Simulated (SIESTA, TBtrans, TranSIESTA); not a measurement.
# 1,9-nonanedithiolate between adatoms on two Au(111) faces, 3 x 3 cell (relaxed at zero bias, lead layers held): electron transport, part 3 of 4

The experiment to be met: conductance 2.6e-5 G₀ ± 2.6e-6 at 300 K (scanning-tunnelling-microscope break junction, peak of the conductance histogram; Charge Transport in Single Au|Alkanedithiol|Au Junctions: Coordination Geometries and Conformational Degrees of Freedom (2008), arxiv:0802.2407). A study of how the conductance of 1,9-nonanedithiolate between adatoms on two Au(111) faces, 3 x 3 cell (relaxed at zero bias, lead layers held) changes with the level of theory. The current runs along the third cell vector; the first and last atoms are layers of the leads.

SIESTA 5.4.2, TBtrans 5.4.2 and TranSIESTA 5.4.2; PBE, numerical atomic orbitals (DZP, SZP on the leads), PseudoDojo norm-conserving files converted to PSML; other levels are named step by step (the session's first sound run).

So far, conductance (G₀): step 5 (transmission at zero bias, 103 atoms, case PBE, DZP, SZP on …) 2.2e-4. Also open channels of the lead: step 5 7.69.

## Step 6: The junction at zero bias, 39 atoms, case leads gold chains, as built

This step: PBE, numerical atomic orbitals (DZP), PseudoDojo norm-conserving files converted to PSML; open system by non-equilibrium Green functions (TranSIESTA 5.4.2).

System of this step: 1,9-nonanedithiolate between two Au chains. The cell holds 39 atoms: 10 Au, 2 S, 18 H and 9 C. Cell: a = 13.061 Å, b = 10.965 Å, c = 39.078 Å, α = 90.0°, β = 90.0°, γ = 90.0°. Regions: left electrode layer, 3 atoms (3 Au); scattering region, 33 atoms (4 Au, 2 S, 18 H and 9 C); right electrode layer, 3 atoms (3 Au). Vacuum lies along a and b. The structure's axis is c.

Changed here: leads gold chains, as built. Chains are far cheaper leads than surfaces, but their narrow bands differ. The electrode was run again at this level first.

The input, DEV.fdf:

```
SystemLabel DEV
NumberOfAtoms 39
NumberOfSpecies 4
%block ChemicalSpeciesLabel
  1 79 Au
  2 16 S
  3 1 H
  4 6 C
%endblock ChemicalSpeciesLabel
LatticeConstant 1.0 Ang
%block LatticeVectors
  13.060569 0.000000 0.000000
  0.000000 10.965271 0.000000
  0.000000 0.000000 39.077627
%endblock LatticeVectors
AtomicCoordinatesFormat Ang
%block AtomicCoordinatesAndAtomicSpecies
  6.530285 5.482636 1.300000 1
  6.530285 5.482636 3.900000 1
  6.530285 5.482636 6.500000 1
  6.530285 5.482636 9.100000 1
  6.530285 5.482636 11.700000 1
  4.807520 4.112733 12.523378 2
  3.993035 5.718236 14.108338 3
  4.195246 4.643139 14.148346 4
  3.250000 4.127336 14.345114 3
  6.162933 4.839534 15.028063 3
  5.215544 4.327357 15.238500 4
  5.423038 3.250000 15.259517 3
  4.493253 5.843482 16.599112 3
  4.701906 4.766738 16.612268 4
  3.755946 4.256441 16.830997 3
  6.663774 4.966337 17.494174 3
  5.718094 4.455413 17.712408 4
  5.927547 3.378868 17.725088 3
  4.993887 5.969790 19.072080 3
  5.204021 4.893375 19.084839 4
  4.258718 4.381865 19.303356 3
  7.165706 5.095067 19.966402 3
  6.220684 4.582941 20.184673 4
  6.431432 3.506643 20.196935 3
  5.494880 6.096068 21.544946 3
  5.706332 5.019862 21.557432 4
  4.761733 4.506964 21.775958 3
  7.666532 5.225475 22.432148 3
  6.724348 4.710313 22.658330 4
  6.932783 3.632913 22.663043 3
  6.201913 5.148810 24.023174 4
  6.002645 6.225172 24.033016 3
  5.269022 4.629487 24.264790 3
  7.417931 4.778060 25.318948 2
  6.530285 5.482636 27.377627 1
  6.530285 5.482636 29.977627 1
  6.530285 5.482636 32.577627 1
  6.530285 5.482636 35.177627 1
  6.530285 5.482636 37.777627 1
%endblock AtomicCoordinatesAndAtomicSpecies
XC.Functional GGA
XC.Authors PBE
PAO.BasisSize DZP
PAO.EnergyShift 0.01 Ry
PAO.SplitNorm 0.15
Mesh.Cutoff 300 Ry
ElectronicTemperature 300 K
Spin non-polarized
MaxSCFIterations 200
SCF.MustConverge true
SCF.DM.Tolerance 0.002
SCF.H.Tolerance 0.03 eV
TS.SCF.DM.Tolerance 0.0001
TS.SCF.H.Tolerance 2.205e-04 Ry
SCF.Mixer.Method Pulay
SCF.Mixer.Weight 0.1
SCF.Mixer.History 10
WriteMullikenPop 1
%block kgrid.MonkhorstPack
  1 0 0 0.0
  0 1 0 0.0
  0 0 4 0.0
%endblock kgrid.MonkhorstPack
%block TS.Elecs
  Left
  Right
%endblock TS.Elecs
%block TS.Elec.Left
  HS ELEC.TSHS
  DM-init bulk
  chemical-potential Left
  semi-inf-direction -A3
  electrode-position 1
  bulk true
  Eta 0.0001 eV
  Out-of-core true
  tbt.Out-of-core false
%endblock TS.Elec.Left
%block TS.Elec.Right
  HS ELEC.TSHS
  DM-init bulk
  chemical-potential Right
  semi-inf-direction +A3
  electrode-position end -1
  bulk true
  Eta 0.0001 eV
  Out-of-core true
  tbt.Out-of-core false
%endblock TS.Elec.Right
%block TS.ChemPots
  Left
  Right
%endblock TS.ChemPots
%block TS.ChemPot.Left
  mu V/2
  contour.eq
    begin
      C-Left
      T-Left
    end
%endblock TS.ChemPot.Left
%block TS.Contour.C-Left
  part circle
  from -130.0 eV + V/2 to -10 kT + V/2
  points 40
  method g-legendre
%endblock TS.Contour.C-Left
%block TS.Contour.T-Left
  part tail
  from prev to inf
  points 10
  method g-fermi
%endblock TS.Contour.T-Left
%block TS.ChemPot.Right
  mu -V/2
  contour.eq
    begin
      C-Right
      T-Right
    end
%endblock TS.ChemPot.Right
%block TS.Contour.C-Right
  part circle
  from -130.0 eV - V/2 to -10 kT - V/2
  points 40
  method g-legendre
%endblock TS.Contour.C-Right
%block TS.Contour.T-Right
  part tail
  from prev to inf
  points 10
  method g-fermi
%endblock TS.Contour.T-Right
TS.Elecs.Neglect.Principal true
TS.Contours.Eq.Pole 2.5 eV
%block TS.Contours.nEq
  neq
%endblock TS.Contours.nEq
%block TS.Contour.nEq.neq
  part line
  from -|V|/2 - 5 kT to |V|/2 + 5 kT
  delta 0.02 eV
  method mid-rule
%endblock TS.Contour.nEq.neq
SaveElectrostaticPotential true
DM.UseSaveDM true
SolutionMethod transiesta
TS.Voltage 0 eV
TS.SCF.dQ.Converge false
TS.Contours.nEq.Eta 0.005 eV
```

Command:

```sh
> OMP_NUM_THREADS=1 mpirun -n 8 siesta DEV.fdf > chain.scf0.out
```

Output:

```text
[...]
initatomlists: Number of atoms, orbitals, and projectors:     39   423   448
siesta: k-grid: Number of k-points = 3
ts: Voltage                                         =    0.0000 Volts
Attempting to read DM, EDM from TSDE file... Failed...
Attempting to read DM from file... Failed...
InitMesh: MESH = 144 x 120 x 432 = 7464960
[...]
iscf     Eharris(eV)        E_KS(eV)     FreeEng(eV)     dDmax    Ef(eV) dHmax(eV)
[...]
ts-scf:   18   -50042.039835   -50042.066578   -50042.066578  0.002970 -5.258984  0.035862
[...]
ts-q:   141.453    56.557     0.473    56.557     0.454 -0.637E-01
ts-scf:   21   -50042.051958   -50042.051430   -50042.051430  0.000055 -5.258984  0.000236
[...]
SCF Convergence by DM+H criterion
max |DM_out - DM_in|         :     0.0000549745
max |H_out - H_in|      (eV) :     0.0002355756
     Q(TS) - Q(dev)          :    -0.0637278892
SCF cycle converged after 21 iterations
Total charge                  [Q]  :    255.93627
Excess charge                [dQ]  : -6.37279E-02
siesta:         Total =  -42649.547036
siesta:         Fermi =      -5.258984
dhscf: Vacuum level (max, mean) =    0.088732   -0.212216 eV
Job completed
```

Run time: 3.2 min. Hardware: 8 MPI ranks of Arm Neoverse N1, shared host; peak memory 2.4 GiB.

The open region is not held to a fixed charge; it ends 0.064 electron under neutrality, which can shift levels.

## Step 7: Transmission at zero bias, 39 atoms, case leads gold chains, as built

This step: PBE, numerical atomic orbitals (DZP), PseudoDojo norm-conserving files converted to PSML; open system by non-equilibrium Green functions (TBtrans 5.4.2).

The input, TBT.fdf:

```
TS.Voltage 0 eV
%block TBT.k
  1 0 0 0.0
  0 1 0 0.0
  0 0 1 0.0
%endblock TBT.k
%block TBT.Contour.line
  from -2.0125 eV to 2.0125 eV
  delta 0.025 eV
  method mid-rule
%endblock TBT.Contour.line
TBT.T.Bulk true
TBT.DOS.Gf true
TBT.T.Eig 3
TBT.Elecs.Eta 0.0001 eV
TBT.DOS.A true
TBT.Current.Orb true
%include DEV.fdf
```

Command:

```sh
> OMP_NUM_THREADS=1 mpirun -n 8 tbtrans TBT.fdf > chain.tbt0.out
```

Output:

```text
[set-up: chosen lines alone; mixer, timer, moment and ruler lines and repeats of a warning are left out throughout]
                           *  WELCOME TO TBtrans  *
reinit: Reading from file TBT.fdf
reinit: System Label: DEV
tbt: Number of transport k-points = 1
tbt: Electronic temperature (reference)             =  300.0000 K
tbt: No applied bias
tbt:           >> Electrodes <<
tbt: >> Left
tbt:   Chemical shift                               =    0.000000 eV
tbt:   Electronic temperature                       =  300.000000 K
[...]
tbt:   Electronic temperature                       =  300.000000 K
tbt:   Electrode self-energy imaginary Eta          =  0.1000E-03 eV
ts:              >> TBtrans contour <<
 Left principal cell is perfect!
 Right principal cell is perfect!
Region (33): [A]-device
  [ 4 -- 36 ]
  [ 1 -- 3 ]
  [ 4 -- 5 ]
  [ 37 -- 39 ]
  [ 35 -- 36 ]
Region (6): [TRI] device region
tbt: [memory] sum of electrode and sparse: 2.629 MB
tbt: Estimated file size of DEV.TBT.nc: 28.063 MB
[...]
Currents (ensure entire Fermi function window):
Left -> Right, V [V] / I [A]:  0.00000     V /  0.00000     A
Left -> Right, V [V] / P [W]:  0.00000     V /  0.00000     W
```

Elapsed: 4.3 s, on 8 MPI ranks; peak memory 0.35 GiB.

One spin. Transmission against energy, zero at the Fermi level:

```
energy (eV)  transmission
     -2.000        0.0129
     -1.800        0.0158
     -1.650         0.130
     -1.600        0.0324
     -1.400       0.00545
     -1.200       0.00172
     -1.000        5.6e-4
     -0.800        5.8e-4
     -0.600        6.8e-4
     -0.400       0.00117
     -0.200       0.00612
     -0.125        0.0236
      0.000       0.00108
      0.200        1.2e-4
      0.400        3.8e-5
      0.600        1.4e-5
      0.800        5.4e-6
      1.000        1.7e-6
      1.200        3.1e-7
      1.400       2.3e-10
      1.600        1.5e-7
      1.800        4.6e-7
      2.000        8.2e-7
```

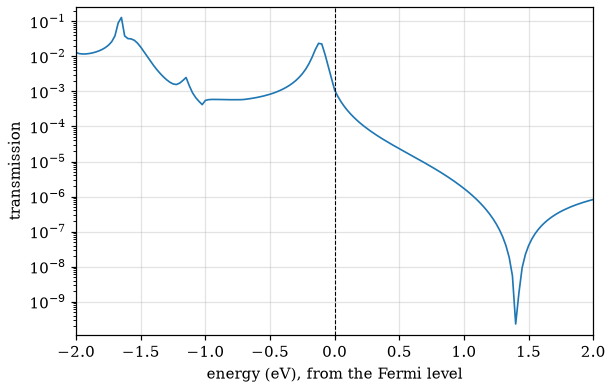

Transmission against energy.

The conductance is 0.00269 G0, 12 times that of the case PBE, DZP, SZP on leads, periodic. That is a thermal mean; T at the Fermi level itself gives 0.00108 G0. The thermopower is positive, since T(E) falls through the Fermi level.

## Step 8: The junction at zero bias, 103 atoms, case basis SZ, basis lead SZ

This step: PBE, numerical atomic orbitals (SZ, SZ on the leads), PseudoDojo norm-conserving files converted to PSML; periodic run of the junction (SIESTA 5.4.2).

System of this step: 1,9-nonanedithiolate between adatoms on two Au(111) faces, 3 x 3 cell as built, then relaxed. The cell holds 103 atoms: 74 Au, 2 S, 18 H and 9 C. Its edges and angles: a = 8.846 Å, b = 8.846 Å, c = 36.864 Å, α = 90.0°, β = 90.0°, γ = 60.0°. Regions: left electrode layer, 27 atoms (27 Au); scattering region, 49 atoms (20 Au, 2 S, 18 H and 9 C); right electrode layer, 27 atoms (27 Au). The structure's axis is c.

Changed here: basis SZ, basis lead SZ. A smaller basis is cheaper as a rule and a larger one more complete; the conductance shows what that is worth. The electrode was run again at this level first.

The input, DEV.fdf:

```
SystemLabel DEV
NumberOfAtoms 103
NumberOfSpecies 4
%block ChemicalSpeciesLabel
  1 79 Au
  2 16 S
  3 1 H
  4 6 C
%endblock ChemicalSpeciesLabel
LatticeConstant 1.0 Ang
%block LatticeVectors
  8.845906 0.000000 0.000000
  4.422953 7.660779 0.000000
  0.000000 0.000000 36.864072
%endblock LatticeVectors
AtomicCoordinatesFormat Ang
%block AtomicCoordinatesAndAtomicSpecies
  0.000000 0.000000 1.203775 1
  1.474318 2.553593 1.203775 1
  2.948635 5.107186 1.203775 1
  2.948635 0.000000 1.203775 1
  4.422953 2.553593 1.203775 1
  5.897271 5.107186 1.203775 1
  5.897271 0.000000 1.203775 1
  7.371588 2.553593 1.203775 1
  8.845906 5.107186 1.203775 1
  1.474318 0.851198 3.611326 1
  2.948635 3.404791 3.611326 1
  4.422953 5.958384 3.611326 1
  4.422953 0.851198 3.611326 1
  5.897271 3.404791 3.611326 1
  7.371588 5.958384 3.611326 1
  7.371588 0.851198 3.611326 1
  8.845906 3.404791 3.611326 1
  10.320223 5.958384 3.611326 1
  2.948635 1.702395 6.018877 1
  4.422953 4.255988 6.018877 1
  5.897271 6.809581 6.018877 1
  5.897271 1.702395 6.018877 1
  7.371588 4.255988 6.018877 1
  8.845906 6.809581 6.018877 1
  8.845906 1.702395 6.018877 1
  10.320223 4.255988 6.018877 1
  11.794541 6.809581 6.018877 1
  4.421319 2.543915 8.100337 1
  3.688881 0.457821 8.870710 2
  2.102611 1.512746 10.418709 3
[... 67 atom lines left out ...]
  5.897271 1.702395 35.660297 1
  7.371588 4.255988 35.660297 1
  8.845906 6.809581 35.660297 1
  8.845906 1.702395 35.660297 1
  10.320223 4.255988 35.660297 1
  11.794541 6.809581 35.660297 1
%endblock AtomicCoordinatesAndAtomicSpecies
XC.Functional GGA
XC.Authors PBE
PAO.BasisSize SZ
PAO.EnergyShift 0.01 Ry
PAO.SplitNorm 0.15
Mesh.Cutoff 300 Ry
ElectronicTemperature 300 K
Spin non-polarized
MaxSCFIterations 200
SCF.MustConverge true
SCF.DM.Tolerance 0.0001
SCF.H.Tolerance 0.001 eV
SCF.Mixer.Method Pulay
SCF.Mixer.Weight 0.05
SCF.Mixer.History 10
WriteMullikenPop 1
%block PAO.BasisSizes
  Au SZ
%endblock PAO.BasisSizes
%block kgrid.MonkhorstPack
  4 0 0 0.0
  0 4 0 0.0
  0 0 2 0.0
%endblock kgrid.MonkhorstPack
%block TS.Elecs
  Left
  Right
%endblock TS.Elecs
%block TS.Elec.Left
  HS ELEC.TSHS
  chemical-potential Left
  semi-inf-direction -A3
  electrode-position 1
  bulk false
  Eta 0.0001 eV
  Out-of-core true
  tbt.Out-of-core false
%endblock TS.Elec.Left
%block TS.Elec.Right
  HS ELEC.TSHS
  chemical-potential Right
  semi-inf-direction +A3
  electrode-position end -1
  bulk false
  Eta 0.0001 eV
  Out-of-core true
  tbt.Out-of-core false
%endblock TS.Elec.Right
%block TS.ChemPots
  Left
  Right
%endblock TS.ChemPots
%block TS.ChemPot.Left
  mu V/2
  contour.eq
    begin
      C-Left
      T-Left
    end
%endblock TS.ChemPot.Left
%block TS.Contour.C-Left
  part circle
  from -130.0 eV + V/2 to -10 kT + V/2
  points 40
  method g-legendre
%endblock TS.Contour.C-Left
%block TS.Contour.T-Left
  part tail
  from prev to inf
  points 10
  method g-fermi
%endblock TS.Contour.T-Left
%block TS.ChemPot.Right
  mu -V/2
  contour.eq
    begin
      C-Right
      T-Right
    end
%endblock TS.ChemPot.Right
%block TS.Contour.C-Right
  part circle
  from -130.0 eV - V/2 to -10 kT - V/2
  points 40
  method g-legendre
%endblock TS.Contour.C-Right
%block TS.Contour.T-Right
  part tail
  from prev to inf
  points 10
  method g-fermi
%endblock TS.Contour.T-Right
TS.Elecs.Neglect.Principal true
TS.Contours.Eq.Pole 2.5 eV
%block TS.Contours.nEq
  neq
%endblock TS.Contours.nEq
%block TS.Contour.nEq.neq
  part line
  from -|V|/2 - 5 kT to |V|/2 + 5 kT
  delta 0.02 eV
  method mid-rule
%endblock TS.Contour.nEq.neq
SaveElectrostaticPotential true
DM.UseSaveDM true
SolutionMethod diagon
TS.HS.Save true
```

Command:

```sh
> OMP_NUM_THREADS=1 mpirun -n 8 siesta DEV.fdf > sz.scf0.out
```

Output:

```text
[...]
initatomlists: Number of atoms, orbitals, and projectors:    103   802  2048
siesta: k-grid: Number of k-points = 23
Attempting to read DM from file... Failed...
InitMesh: MESH = 80 x 80 x 400 = 2560000
[...]
iscf     Eharris(eV)        E_KS(eV)     FreeEng(eV)     dDmax    Ef(eV) dHmax(eV)
[...]
scf:   17  -300308.303563  -300308.303533  -300308.320009  0.000288  0.496332  0.005064
   scf:   18  -300308.303528  -300308.303531  -300308.320010  0.000091  0.496205  0.003427
   scf:   19  -300308.303534  -300308.303533  -300308.320011  0.000099  0.496588  0.001156
   scf:   20  -300308.303533  -300308.303533  -300308.320011  0.000012  0.496604  0.000777
[...]
SCF Convergence by DM+H criterion
max |DM_out - DM_in|         :     0.0000120858
max |H_out - H_in|      (eV) :     0.0007766058
SCF cycle converged after 20 iterations
siesta:         Total = -300308.303533
siesta:         Fermi =       0.496604
dhscf: Vacuum level (max, mean) =    3.205392    2.407806 eV
Job completed
```

The job ended after 9.6 min (8 MPI ranks; peak memory 1.8 GiB).

The largest force on an atom between the electrode layers is 2.7 eV/Å.

## Step 9: Transmission at zero bias, 103 atoms, case basis SZ, basis lead SZ

This step: PBE, numerical atomic orbitals (SZ, SZ on the leads), PseudoDojo norm-conserving files converted to PSML; Hamiltonian of the periodic cell between leads' self-energies (TBtrans 5.4.2).

The input, TBT.fdf:

```
TS.Voltage 0 eV
TBT.HS DEV.TSHS
%block TBT.k
  4 0 0 0.0
  0 4 0 0.0
  0 0 1 0.0
%endblock TBT.k
%block TBT.Contour.line
  from -1.02 eV to 1.02 eV
  delta 0.04 eV
  method mid-rule
%endblock TBT.Contour.line
TBT.T.Bulk true
TBT.DOS.Gf true
TBT.T.Eig 3
TBT.Elecs.Eta 0.0001 eV
%include DEV.fdf
```

Command:

```sh
> OMP_NUM_THREADS=1 mpirun -n 8 tbtrans TBT.fdf > sz.tbt0.out
```

Output:

```text
[set-up: chosen lines alone; mixer, timer, moment and ruler lines and repeats of a warning are left out throughout]
                           *  WELCOME TO TBtrans  *
reinit: Reading from file TBT.fdf
reinit: System Label: DEV
tbt: Number of transport k-points = 10
tbt: Electronic temperature (reference)             =  300.0000 K
tbt: No applied bias
tbt:           >> Electrodes <<
tbt: >> Left
tbt:   Chemical shift                               =    0.000000 eV
tbt:   Electronic temperature                       =  300.000000 K
[...]
tbt:   Electronic temperature                       =  300.000000 K
tbt:   Electrode self-energy imaginary Eta          =  0.1000E-03 eV
ts:              >> TBtrans contour <<
 Left principal cell is perfect!
 Right principal cell is perfect!
Region (49): [A]-device
  [ 28 -- 76 ]
  [ 1 -- 27 ]
  [ 28 -- 35 ]
  [ 77 -- 103 ]
  [ 59 -- 76 ]
Region (5): [TRI] device region
tbt: [memory] sum of electrode and sparse: 14.964 MB
tbt: Estimated file size of DEV.TBT.nc: 1.582 MB
[...]
Currents (ensure entire Fermi function window):
Left -> Right, V [V] / I [A]:  0.00000     V /  0.00000     A
Left -> Right, V [V] / P [W]:  0.00000     V /  0.00000     W
```

The job ended after 4.6 min (8 MPI ranks; peak memory 0.56 GiB).

One spin. Table of transmission by energy, zero at the Fermi level:

```
energy (eV)  transmission
     -1.000        2.6e-5
     -0.920        2.3e-5
     -0.800        1.9e-5
     -0.720        1.7e-5
     -0.600        1.5e-5
     -0.520        1.4e-5
     -0.400        1.2e-5
     -0.320        1.2e-5
     -0.200        1.1e-5
     -0.120        1.0e-5
      0.000        9.8e-6
      0.120        9.4e-6
      0.200        9.2e-6
      0.320        9.0e-6
      0.400        8.9e-6
      0.480        8.8e-6
      0.600        8.8e-6
      0.720        8.9e-6
      0.800        9.0e-6
      0.880        9.2e-6
      1.000        9.4e-6
```

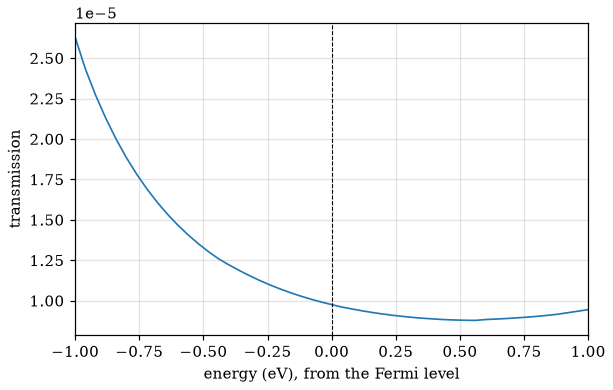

Transmission against energy.

The conductance is 9.8e-6 G0, 0.045 times that of the case PBE, DZP, SZP on leads, periodic. At the Fermi level one eigenchannel carries it, with T = 9.8e-6 (means over the transverse mesh). The thermopower is positive, since T(E) falls through the Fermi level. By hand: Mott's formula S = −(π²k²T/3e) d ln T/dE has the factor 7.33 µV/K × eV at 300 K; T(−0.05 eV) = 9.96e-6 and T(+0.05 eV) = 9.57e-6 give a slope of -0.393 per eV and S ≈ 2.88 µV/K, against 2.86 from the full integral.

## Step 10: Self-consistent junction, 0 V, 103 atoms, case functional LDA

This step: LDA, numerical atomic orbitals (DZP, SZP on the leads), PseudoDojo norm-conserving files converted to PSML; periodic run of the junction (SIESTA 5.4.2).

Changed here: functional LDA. The functional moves the levels of the channel against the Fermi level. The electrode was run again at this level first.

Edit DEV.fdf of step 8 so:

```diff
@@ -55,5 +55,5 @@
 %endblock AtomicCoordinatesAndAtomicSpecies
-XC.Functional GGA
-XC.Authors PBE
-PAO.BasisSize SZ
+XC.Functional LDA
+XC.Authors PW92
+PAO.BasisSize DZP
 PAO.EnergyShift 0.01 Ry
@@ -72,3 +72,3 @@
 %block PAO.BasisSizes
-  Au SZ
+  Au SZP
 %endblock PAO.BasisSizes
```

Command:

```sh
> OMP_NUM_THREADS=1 mpirun -n 8 siesta DEV.fdf > lda.scf0.out
```

Output:

```text
[...]
initatomlists: Number of atoms, orbitals, and projectors:    103  1195  2048
siesta: k-grid: Number of k-points = 23
Attempting to read DM from file... Failed...
InitMesh: MESH = 80 x 80 x 400 = 2560000
[...]
iscf     Eharris(eV)        E_KS(eV)     FreeEng(eV)     dDmax    Ef(eV) dHmax(eV)
[...]
scf:   28  -299327.125561  -299327.125561  -299327.193367  0.000097 -3.155432  0.001856
   scf:   29  -299327.125561  -299327.125561  -299327.193368  0.000095 -3.155337  0.001880
   scf:   30  -299327.125551  -299327.125556  -299327.193370  0.000149 -3.155217  0.000977
   scf:   31  -299327.125553  -299327.125554  -299327.193370  0.000027 -3.155155  0.000447
[...]
SCF Convergence by DM+H criterion
max |DM_out - DM_in|         :     0.0000266112
max |H_out - H_in|      (eV) :     0.0004466453
SCF cycle converged after 31 iterations
siesta:         Total = -299327.125554
siesta:         Fermi =      -3.155155
dhscf: Vacuum level (max, mean) =    1.618964    1.109380 eV
Job completed
```

Elapsed: 31 min, on 8 MPI ranks; peak memory 2.3 GiB.

The largest force on an atom between the electrode layers is 1.4 eV/Å; atoms there that the relaxation held count too.

(Continued in part 4 of 4.)

[Logs are printed without paths, hosts, clocks, repeated set-up lines and the standing remarks that a program may print on its own settings, such as how far it seeks lower states.]

[Hosts, paths, dates, database ids (printed as entryN), source tags and the programs' standing remarks are cut or masked in the printed files.]

[The hand estimate by Mott's formula is printed only where it lies within 25 % of the full integral.]
